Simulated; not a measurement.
# GdCo2Si2: parallel and opposed starts

A self-consistent run ends on one state, which hangs on the start. Several orders of GdCo2Si2 are therefore started and their energies compared.

Calculated with an electronic-structure code; PBE with U = 6 eV on Gd f; plane-wave spin-polarised DFT, collinear, PAW, self-consistent single point; PAW set soft_1.

## Step 1: The structure

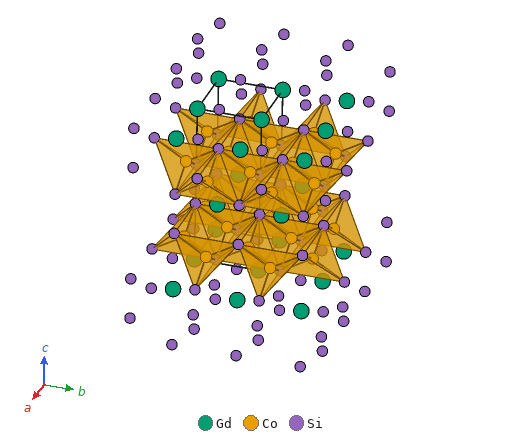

Start, viewed slightly off an axis; gadolinium teal, cobalt orange, silicon purple. 2×2×1 cells are drawn. This picture shows the conventional cell, with its axes. Some periodic images of atoms are drawn too.

## Step 2: Run 1 (ferro +++)

The first start has every moment pointing the same way.

The input, input.yaml:

```yaml
crystal:
  lattice:
    - [-1.9353156923, 1.9353156923, 4.8835416174]
    - [1.9353156923, -1.9353156923, 4.8835416174]
    - [1.9353156923, 1.9353156923, -4.8835416174]
  atoms:
    - { symbol: Gd, position: [0.0, 0.0, 0.0], spin: 7.0 }
    - { symbol: Co, position: [0.25, 0.75, 0.5], spin: 2.0 }
    - { symbol: Co, position: [0.75, 0.25, 0.5], spin: 2.0 }
    - { symbol: Si, position: [0.36951624, 0.36951624, 0.0] }
    - { symbol: Si, position: [0.63048376, 0.63048376, 0.0] }
magnetization:
  spin_polarized: true
kpoints:
  mp_grid: { grid: [12, 12, 12] }
hamiltonian:
  xc: pbe
  hubbard:
    sites: [{ species: Gd, l: f, u_eff: 6.0 }]
    projectors: ortho-atomic
  pseudopotentials: { kind: paw, paw: { folder: soft_1 } }
scf:
  occupations: { method: fermi_dirac, width: 0.05 }
  lower_state_search: "off"
checkpoint:
  write: ground.run
  compress: false
  write_wavefunctions: false
  write_every: 100000
```

Command:

```
> dft run input.yaml --threads 4 --pin off --max-ram 8192MiB --backend cpu --events-out ev --progress --plain --runs-dir out
```

Numbers of over 12 decimals in the logs are rounded to 6 here.

The log of the run:

```text
basis.fft_grid_basis auto: the FFT boxes are laid along the combinations [[1, 0, 1], [0, 1, 1], [0, 0, 1]] of the cell's own vectors, 3.871, 3.871 and 5.598 Å long. The dense box has 27×27×40 points. Along the cell's own vectors, as sized, it would have 40×40×40, 2.19 times as many. Of the 16 symmetry operations that the crystal satisfies within crystal.symmetry.tolerance (time reversal apart; of a slab, those that k [...]
Engine: dft, x86_64-unknown-linux-gnu
Pseudopotentials: kind: paw
Pseudopotential: Gd, paw, valence charge 18, recommended cutoff 420 eV (normal), soft_1/Gd.paw
Pseudopotential: Co, paw, valence charge 17, recommended cutoff 420 eV (normal), soft_1/Co.paw
Pseudopotential: Si, paw, valence charge 4, recommended cutoff 420 eV (normal), soft_1/Si.paw
Functional definition: PBE
  parameter kappa = 0.804
  parameter beta = 0.066725
  exchange = pbe_x(kappa = kappa, mu = beta*pi^2/3)
  correlation = pbe_c(beta = beta)
Crystal: 5 atoms, lattice volume = 73.164 Å³
Basis set: ecut = 420 eV, 1453 PW (Γ), FFT grids on a1+a3, a2+a3, a3
Bands: 43, of which v1, the nominal top of the filled ones, is band 30 counted from 1 (29 counted from 0)
Symmetry: 16 space group operations
Space group: I4/mmm (ITA 139), of the structure as read, at distance tolerance 4.2e-5 Å
Magnetic group: BNS 139.531 (UNI 1191), of the structure as read, at distance tolerance 4.2e-5 Å
k-points: 163 of 1728
Non-local potential: Gd, projectors of the file, l = 0: 3, l = 1: 2, l = 2: 2, l = 3: 3
Non-local potential: Co, projectors of the file, l = 0: 3, l = 1: 2, l = 2: 3, l = 3: 1
Non-local potential: Si, projectors of the file, l = 0: 2, l = 1: 2, l = 2: 1
PAW form: soft (Blöchl's): semilocal exchange-correlation on the pseudo side does not see the compensation charge
PAW one-centre angular grid: Gd, 590 points (default); XC on 64 Gauss nodes
PAW one-centre angular grid: Co, 590 points (default); XC on 64 Gauss nodes
PAW one-centre angular grid: Si, 110 points (default); XC on 64 Gauss nodes
Initial density: superposition of atomic densities (chi_scale 0.1, normalization cell, long waves kept (reshape's long-wave potential 0.00 eV rms))
Starting moments: Σ|m| = 11 μB on 3 of 5 sites
Initial wavefunctions: pseudopotential atomic-orbital guess
Functional: x = pbe(κ = 0.804, μ = 0.219515), c = pbe(β = 0.066725)
SCF iter   1: F=—  HF=-20857.203768 eV  |F-HF|=—  |Δ(HF+E_count)|=         —  Δρ=1.97e-1 (↑1.78e-1 ↓1.97e-1)  dr2=5.66e0  dr2_m=2.17e1  M=9.697 μB ∫|m|=10.046 μB  β_m=0.30  ethr=3.10e-3  ⟨swp⟩=6.8  Hψ=56465  notcnv=0  defer=2
preconditioner: auto → Kerker (q_TF=auto, 2.640 Å⁻¹)  [metal: Δε(μ)=0.003 eV  Ē_g=9.988 eV  σ=0.050 eV  W_gap=0.01  n_scr=32 (ndim 8)  ℏωp=28.1 eV  f_vac=0.000  D(μ)=5.27/eV (n_scr^D=60)]
spin=Collinear: Kerker preconditioning applied to the charge; magnetization (m = ρ↑ − ρ↓) channel mixes plain (no charge-response kernel on spin).
SCF iter   2: F=—  HF=-20858.343024 eV  |F-HF|=—  |Δ(HF+E_count)|=    1.14e0  Δρ=1.70e-1 (↑1.18e-1 ↓1.70e-1)  dr2=4.56e0  dr2_m=1.33e1  M=8.896 μB ∫|m|=9.225 μB  β_m=0.30  ethr=3.10e-3  ⟨swp⟩=3.2  Hψ=30718  notcnv=0  defer=1096
SCF iter   3: F=—  HF=-20859.146765 eV  |F-HF|=—  |Δ(HF+E_count)|=   8.04e-1  Δρ=1.14e-1 (↑9.15e-2 ↓1.14e-1)  dr2=8.22e-1  dr2_m=7.01e0  M=8.719 μB ∫|m|=9.090 μB  β_m=0.30  ethr=3.10e-3  ⟨swp⟩=2.7  Hψ=22090  notcnv=0  defer=1107
SCF iter   4: F=—  HF=-20859.677473 eV  |F-HF|=—  |Δ(HF+E_count)|=   5.31e-1  Δρ=8.15e-2 (↑7.55e-2 ↓8.15e-2)  dr2=1.58e-1  dr2_m=4.12e0  M=8.530 μB ∫|m|=8.905 μB  β_m=0.30  ethr=1.37e-3  ⟨swp⟩=3.5  Hψ=25212  notcnv=0  defer=1135
SCF iter   5: F=—  HF=-20859.909133 eV  |F-HF|=—  |Δ(HF+E_count)|=   2.32e-1  Δρ=6.10e-2 (↑6.10e-2 ↓5.98e-2)  dr2=2.03e-2  dr2_m=2.44e0  M=8.352 μB ∫|m|=8.723 μB  β_m=0.30  ethr=2.63e-4  ⟨swp⟩=2.9  Hψ=22487  notcnv=0  defer=1135
SCF iter   6: F=—  HF=-20860.097502 eV  |F-HF|=—  |Δ(HF+E_count)|=   1.88e-1  Δρ=4.99e-2 (↑4.99e-2 ↓4.37e-2)  dr2=4.55e-2  dr2_m=1.46e0  M=8.150 μB ∫|m|=8.524 μB  β_m=0.30  ethr=3.39e-5  ⟨swp⟩=2.7  Hψ=27831  notcnv=0  defer=1144
SCF iter   7: F=—  HF=-20860.199904 eV  |F-HF|=—  |Δ(HF+E_count)|=   1.02e-1  Δρ=3.99e-2 (↑3.99e-2 ↓3.50e-2)  dr2=2.34e-2  dr2_m=9.37e-1  M=7.991 μB ∫|m|=8.349 μB  β_m=0.30  ethr=3.39e-5  ⟨swp⟩=2.3  Hψ=20344  notcnv=0  defer=1131
SCF iter   8: F=—  HF=-20860.266676 eV  |F-HF|=—  |Δ(HF+E_count)|=   6.68e-2  Δρ=3.29e-2 (↑2.60e-2 ↓3.29e-2)  dr2=5.28e-2  dr2_m=5.76e-1  M=7.904 μB ∫|m|=8.227 μB  β_m=0.30  ethr=3.39e-5  ⟨swp⟩=2.5  Hψ=22336  notcnv=0  defer=1114
SCF iter   9: F=—  HF=-20860.302489 eV  |F-HF|=—  |Δ(HF+E_count)|=   3.58e-2  Δρ=2.51e-2 (↑2.40e-2 ↓2.51e-2)  dr2=7.40e-4  dr2_m=4.04e-1  M=7.785 μB ∫|m|=8.096 μB  β_m=0.30  ethr=3.39e-5  ⟨swp⟩=2.6  Hψ=19533  notcnv=0  defer=1087
Mixer restart at iter 9: flushing history
spin-set hold released at iteration 9 (site moments contracting): the magnetisation degrees of freedom join the quasi-Newton model from the next iteration; the mixer history was flushed
[...]
SCF iter  16: F=—  HF=-20860.407082 eV  |F-HF|=—  |Δ(HF+E_count)|=   7.96e-5  Δρ=1.30e-4 (↑1.24e-4 ↓1.30e-4)  dr2=3.55e-5  dr2_m=1.28e-6  M=7.203 μB ∫|m|=7.292 μB  β_m=0.85  ethr=6.43e-8  ⟨swp⟩=2.1  Hψ=22756  notcnv=0  defer=1030
SCF iter  17: F=—  HF=-20860.407081 eV  |F-HF|=—  |Δ(HF+E_count)|=   1.06e-6  Δρ=5.35e-5 (↑3.95e-5 ↓5.35e-5)  dr2=4.03e-6  dr2_m=1.07e-7  M=7.201 μB ∫|m|=7.290 μB  β_m=0.92  ethr=5.92e-8  ⟨swp⟩=2.0  Hψ=15440  notcnv=0  defer=1030
SCF iter  18: F=—  HF=-20860.407081 eV  |F-HF|=—  |Δ(HF+E_count)|=   2.68e-7  Δρ=4.59e-5 (↑4.56e-5 ↓4.59e-5)  dr2=4.79e-6  dr2_m=7.31e-9  M=7.201 μB ∫|m|=7.290 μB  β_m=0.91  ethr=6.72e-9  ⟨swp⟩=1.1  Hψ=13058  notcnv=0  defer=1030
iter 19 met the thresholds in force, and the SCF goes on: an eigenvalue changes by 0.86 meV, over its tolerance of 0.50 meV (output.eigenvalues, Limitations)
SCF iter  19: F=-20860.407081 eV  HF=-20860.407081 eV  |F-HF|=3.88e-8  |Δ(HF+E_count)|=   4.32e-7  Δρ=5.18e-6 (↑3.94e-6 ↓5.18e-6)  dr2=5.17e-8  dr2_m=1.35e-9  M=7.201 μB ∫|m|=7.290 μB  β_m=0.95  ethr=1.67e-10  ⟨swp⟩=2.3  Hψ=39842  notcnv=0
iter 20 met the thresholds in force, and the SCF goes on: an eigenvalue changes by 0.52 meV, over its tolerance of 0.50 meV (output.eigenvalues, Limitations)
SCF iter  20: F=-20860.407081 eV  HF=-20860.407081 eV  |F-HF|=1.43e-8  |Δ(HF+E_count)|=   1.43e-9  Δρ=2.34e-6 (↑2.34e-6 ↓2.33e-6)  dr2=1.54e-8  dr2_m=4.61e-11  M=7.201 μB ∫|m|=7.290 μB  β_m=1.00  ethr=8.61e-11  ⟨swp⟩=1.1  Hψ=29499  notcnv=0
Mixer restart at iter 20: flushing history
SCF iter  21: F=-20860.407079 eV  HF=-20860.407081 eV  |F-HF|=1.54e-6  |Δ(HF+E_count)|=   1.32e-7  Δρ=2.46e-5 (↑2.46e-5 ↓2.36e-5)  dr2=1.62e-6  dr2_m=3.16e-10  M=7.201 μB ∫|m|=7.290 μB  β_m=1.00  ethr=2.57e-11  ⟨swp⟩=2.9  Hψ=24333  notcnv=0  defer=1030  κ⁻¹=1.0e0(r=1)
SCF iter  22: F=-20860.407081 eV  HF=-20860.407081 eV  |F-HF|=4.58e-10  |Δ(HF+E_count)|=   1.33e-7  Δρ=5.37e-7 (↑5.37e-7 ↓5.03e-7)  dr2=6.54e-10  dr2_m=1.09e-11  M=7.201 μB ∫|m|=7.290 μB  ethr=2.57e-11  ⟨swp⟩=1.4  Hψ=39562  notcnv=0
SCF 1 converged in 22 iterations: F = -20860.407081 eV  dr2 = 6.54e-10
  greatest PAW one-centre occupation: 1.000 electrons in one spin orbital (limit 2), on the Co atom at site 2 (counted from 0), in its partial waves of l = 1
SCF converged after 22 iterations
an eigenvalue changed by more than its tolerance at an iteration that met the thresholds in force, so the SCF went on 2 times, its first undamped step at iteration 20: the last check found none over its tolerance
Magnetization: 7.2007 μB (33.6004 up, 26.3996 down)
Absolute magnetization: 7.2992 μB (∫|ρ↑−ρ↓|, with the PAW one-centre terms)
Spin contamination: 0.0354 ħ² per cell (⟨S²⟩ above its minimum at these occupations)
Per-site moments (μB) at R_I (Å): [(7.067308, 1.245388), (0.00583581, 0.932295), (0.00583581, 0.932295), (-0.00829721, 0.932295), (-0.00829721, 0.932295)]
Free energy (F): -20860.407081 eV
Harris-Foulkes:  -20860.407081 eV  (|F-HF|=4.58e-10)
Internal energy: -20860.383274 eV  (E = F + TS)
E sigma→0 (E₀):  -20860.395177 eV
Entropy (-TS):   -0.023806 eV (-4.761 meV/atom)
Fermi energy:    15.058592 eV
--- Per-component energies (eV) ---
  E_band       = -534.667968
  E_kinetic    = 1038.542945
  E_local      = -9209.215632  (includes V_loc(G=0)·N_el)
  E_nonlocal   = 1362.416068
  E_hartree    = 4098.200891
  E_xc         = -520.801393
  E_vxc        = -559.582572  (∫ρ·V_xc dr)
  E_hubbard    = 0.127432  (on-site DFT+U / exact-exchange correction)
  E_vhub       = -20.830491  (the Hubbard potential's part of the band-sum identity)
  E_paw        = -10677.303786  (= ΣΔE_a)
  E_vpaw       = -1342.397644  (= ΣTr[D̂ρ^β])
  E_aug_tail   = 0.000055  (compensation charges beyond the density's cutoff)
  E_ewald      = -6952.349854
  E_smearing   = -0.023806  (= −TS)
  E_closure    = -0.000000  (closes the sum)
  Σ components = -20860.407081   (vs F -20860.407081, Δ=0.00e0)
Occupation matrices written to <dir>
```

The job ended after 12 s (4 threads of AMD EPYC 9R45, shared host; peak memory 1.1 GiB).

In the SCF lines HF is the Harris–Foulkes energy and dr2 the Hartree energy of the density residual, in eV; the loop may stop once dr2 is under the threshold and the program's other checks hold. Hψ counts applications of the Hamiltonian.

Site moment by atom:

```csv
atom,site moment (μB)
Gd1,7.07
Co2,0.01
Co3,0.01
Si4,-0.01
Si5,-0.01
```

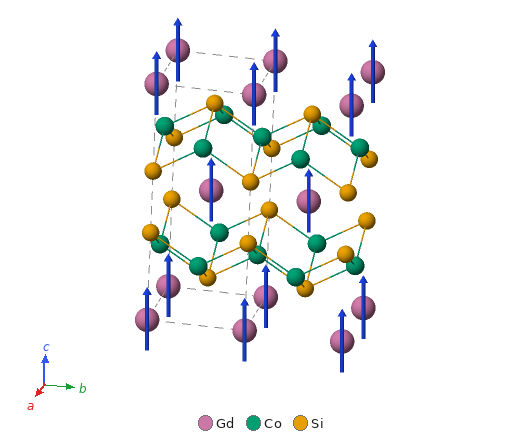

Site moment as arrows, the longest 7.07 μB. Up and down stand for the sign. Arrows give size and sign along the axis of quantisation, drawn up and down the page. 1×2×1 conventional cells are drawn. Some periodic images of atoms are drawn too.

The run ends ferromagnetic, with moments up to 7.07 μB; some typed moments fell under 0.15 μB.

## Step 3: Order 2, typed as antiferro q=(0,1/2,0) +−+−+−

Wavevectors q are in fractions of the reciprocal vectors of the first cell as typed.

Opposed moments come next; the k mesh has the same density, so that energies compare.

This order needs a doubled cell of 10 atoms.

input.yaml, the sections that differ from step 2:

```yaml
crystal:
  lattice:
    - [-1.9353156923, 1.9353156923, 4.8835416174]
    - [3.8706313846, -3.8706313846, 9.7670832348]
    - [1.9353156923, 1.9353156923, -4.8835416174]
  atoms:
    - { symbol: Gd, position: [0.0, 0.0, 0.0], spin: 7.0 }
    - { symbol: Gd, position: [0.0, 0.5, 0.0], spin: -7.0 }
    - { symbol: Co, position: [0.25, 0.375, 0.5], spin: 2.0 }
    - { symbol: Co, position: [0.25, 0.875, 0.5], spin: -2.0 }
    - { symbol: Co, position: [0.75, 0.125, 0.5], spin: 2.0 }
    - { symbol: Co, position: [0.75, 0.625, 0.5], spin: -2.0 }
    - { symbol: Si, position: [0.36951624, 0.18475812, 0.0] }
    - { symbol: Si, position: [0.36951624, 0.68475812, 0.0] }
    - { symbol: Si, position: [0.63048376, 0.31524188, 0.0] }
    - { symbol: Si, position: [0.63048376, 0.81524188, 0.0] }
kpoints:
  mp_grid: { grid: [12, 6, 12] }
# magnetization, hamiltonian, scf, checkpoint: as in step 2
```

The log of the run:

```text
[...]
Crystal: 10 atoms, lattice volume = 146.328 Å³
Basis set: ecut = 420 eV, 2873 PW (Γ), FFT grids on a1+a3, a2+2a3, a3
Bands: 86, of which v1, the nominal top of the filled ones, is band 60 counted from 1 (59 counted from 0)
Symmetry: 2 space group operations
[...]
k-points: 242 of 864 (time reversal used)
[...]
Starting moments: Σ|m| = 22 μB on 6 of 10 sites
Starting magnetic order: antiferromagnet; a translation exchanges its spin sublattices: spin-degenerate at every k-point
[...]
SCF iter   1: F=—  HF=-41714.833036 eV  |F-HF|=—  |Δ(HF+E_count)|=         —  Δρ=1.92e-1 (↑1.92e-1 ↓1.92e-1)  dr2=1.30e1  dr2_m=4.49e1  M=0.000 μB ∫|m|=19.491 μB  β_m=0.30  ethr=3.10e-3  ⟨swp⟩=6.0  Hψ=82137  notcnv=0  defer=283
[...]
SCF iter  20: F=-41720.813781 eV  HF=-41720.813781 eV  |F-HF|=5.53e-9  |Δ(HF+E_count)|=   3.24e-8  Δρ=2.08e-6 (↑2.08e-6 ↓2.08e-6)  dr2=9.12e-9  dr2_m=3.36e-9  M=0.000 μB ∫|m|=14.536 μB  ethr=4.13e-11  ⟨swp⟩=1.0  Hψ=50271  notcnv=0
SCF 1 converged in 20 iterations: F = -41720.813781 eV  dr2 = 9.12e-9
[...]
SCF converged after 20 iterations
Magnetization: 0.0000 μB (60.0000 up, 60.0000 down)
Absolute magnetization: 14.5639 μB (∫|ρ↑−ρ↓|, with the PAW one-centre terms)
[...]
Per-site moments (μB) at R_I (Å): [(7.063761, 1.245388), (-7.063761, 1.245388), (0.014719, 0.932295), (-0.014719, 0.932295), (-0.014765, 0.932295), (0.014765, 0.932295), (-0.00100928, 0.932295), (0.00100928, 0.932295), (0.00101038, 0.932295), (-0.00101038, 0.932295)]
Free energy (F): -41720.813781 eV
[...]
Internal energy: -41720.766703 eV  (E = F + TS)
E sigma→0 (E₀):  -41720.790242 eV
Entropy (-TS):   -0.047078 eV (-4.708 meV/atom)
Fermi energy:    15.062750 eV
[...]
Occupation matrices written to <dir>
```

Elapsed: 58 s, on 4 threads; peak memory 4.1 GiB; 3.8 min of CPU time.

Site moment by atom:

```csv
atom,site moment (μB)
Gd1,7.06
Gd2,-7.06
Co3,0.01
Co4,-0.01
Co5,-0.01
Co6,0.01
Si7,0.00
Si8,0.00
Si9,0.00
Si10,0.00
```

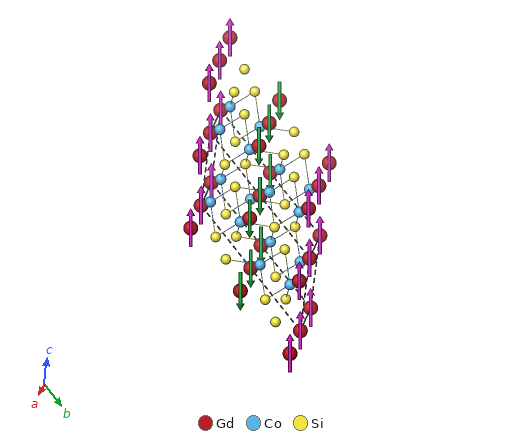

Site moment as arrows, the longest 7.06 μB. Up and down stand for the sign. Arrows give size and sign along the axis of quantisation, drawn up and down the page. The two directions have two colours. 2×1×2 cells are drawn. Some periodic images of atoms are drawn too.

The run ends antiferromagnetic, with moments up to 7.06 μB; some typed moments fell under 0.15 μB.

## Step 4: Start 3: antiferro q=(0,1/2,0) +−+−−+

A self-consistent run from these starting moments shows which magnetic state they lead to.

The cell is doubled to 10 atoms to hold this order.

Changes to input.yaml since step 3:

```diff
@@ -10,4 +10,4 @@
     - { symbol: Co, position: [0.25, 0.875, 0.5], spin: -2.0 }
-    - { symbol: Co, position: [0.75, 0.125, 0.5], spin: 2.0 }
-    - { symbol: Co, position: [0.75, 0.625, 0.5], spin: -2.0 }
+    - { symbol: Co, position: [0.75, 0.125, 0.5], spin: -2.0 }
+    - { symbol: Co, position: [0.75, 0.625, 0.5], spin: 2.0 }
     - { symbol: Si, position: [0.36951624, 0.18475812, 0.0] }
```

The log of the run:

```text
[...]
Crystal: 10 atoms, lattice volume = 146.328 Å³
Basis set: ecut = 420 eV, 2873 PW (Γ), FFT grids on a1+a3, a2+2a3, a3
Bands: 86, of which v1, the nominal top of the filled ones, is band 60 counted from 1 (59 counted from 0)
Symmetry: 4 space group operations
[...]
k-points: 242 of 864
[...]
Starting moments: Σ|m| = 22 μB on 6 of 10 sites
[...]
Free energy (F): -41720.813781 eV
[...]
Internal energy: -41720.766704 eV  (E = F + TS)
E sigma→0 (E₀):  -41720.790242 eV
Entropy (-TS):   -0.047077 eV (-4.708 meV/atom)
Fermi energy:    15.062767 eV
[...]
Occupation matrices written to <dir>
[key lines of the parts left out:]
SCF converged after 19 iterations
Magnetization: 0.0000 μB (60.0000 up, 60.0000 down)
```

Elapsed: 32 s, on 4 threads; peak memory 4.2 GiB.

Site moment by atom:

```csv
atom,site moment (μB)
Gd1,7.06
Gd2,-7.06
Co3,0.01
Co4,-0.01
Co5,-0.01
Co6,0.01
Si7,0.00
Si8,0.00
Si9,0.00
Si10,0.00
```

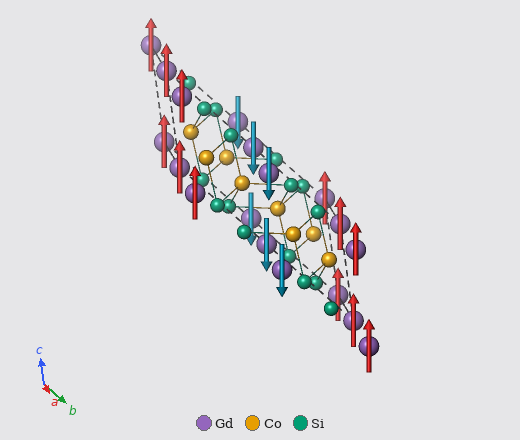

Site moment as arrows, the longest 7.06 μB. Up and down stand for the sign. Arrows give size and sign along the axis of quantisation, drawn up and down the page. The two directions have two colours. 2×1×1 cells are drawn. Some periodic images of atoms are drawn too.

The run ends antiferromagnetic, with moments up to 7.06 μB; some typed moments fell under 0.15 μB.

## Step 5: Run 4 (antiferro q=(1/2,1/2,1/2) +−+−+−)

The density is converged from the given moments; the state reached depends on that start.

The cell is doubled to 10 atoms to hold this order.

This run holds the same structure in another cell (a 5.598 → 11.196 Å, b 11.196 → 9.767 Å, c 5.598 → 3.871 Å, α 139.6 → 90.0°, β 139.6 → 69.8°, γ 58.5 → 29.3°).

input.yaml, the sections that differ from step 4:

```yaml
crystal:
  lattice:
    - [-3.8706313846, 3.8706313846, 9.7670832348]
    - [0.0, 0.0, 9.7670832348]
    - [0.0, 3.8706313846, 0.0]
  atoms:
    - { symbol: Gd, position: [0.0, 0.0, 0.0], spin: 7.0 }
    - { symbol: Gd, position: [0.5, 0.0, 0.0], spin: -7.0 }
    - { symbol: Co, position: [0.5, 0.75, 0.5], spin: 2.0 }
    - { symbol: Co, position: [0.0, 0.75, 0.5], spin: -2.0 }
    - { symbol: Co, position: [0.0, 0.25, 0.5], spin: 2.0 }
    - { symbol: Co, position: [0.5, 0.25, 0.5], spin: -2.0 }
    - { symbol: Si, position: [0.0, 0.36951624, 0.0] }
    - { symbol: Si, position: [0.5, 0.36951624, 0.0] }
    - { symbol: Si, position: [0.0, 0.63048376, 0.0] }
    - { symbol: Si, position: [0.5, 0.63048376, 0.0] }
kpoints:
  mp_grid: { grid: [6, 12, 12] }
# magnetization, hamiltonian, scf, checkpoint: as in step 4
```

The log of the run:

```text
[...]
Crystal: 10 atoms, lattice volume = 146.328 Å³
Basis set: ecut = 420 eV, 2913 PW (Γ), FFT grids on a1−a2−a3, a2, a3
Bands: 86, of which v1, the nominal top of the filled ones, is band 60 counted from 1 (59 counted from 0)
Symmetry: 8 space group operations
[...]
k-points: 100 of 864 (time reversal used)
[...]
Free energy (F): -41720.838688 eV
[...]
Internal energy: -41720.795378 eV  (E = F + TS)
E sigma→0 (E₀):  -41720.817033 eV
Entropy (-TS):   -0.043310 eV (-4.331 meV/atom)
Fermi energy:    15.046713 eV
[...]
Occupation matrices written to <dir>
[key lines of the parts left out:]
SCF converged after 21 iterations
Magnetization: 0.0002 μB (60.0001 up, 59.9999 down)
```

Wall time 50 s (4 threads); peak memory 2.3 GiB; 3.3 min of CPU time.

The run ends antiferromagnetic, with moments up to 7.09 μB; some typed moments fell under 0.15 μB, 2.45 meV an atom below the first run in free energy.

(Continued in part 2 of 2.)

[Logs and program files are shortened in this print: banners, set-up blocks, solver, clock and traceback lines can be left out without a mark of their own.]

[Logs are printed without paths, hosts, clocks, repeated set-up lines and the standing remarks that a program may print on its own settings, such as how far it seeks lower states.]

[Hosts, paths, dates, database ids (printed as entryN), source tags and the programs' standing remarks are cut or masked in the printed files.]

[Where a cell is said to come from a database of computed structures, the database is the Materials Project.]
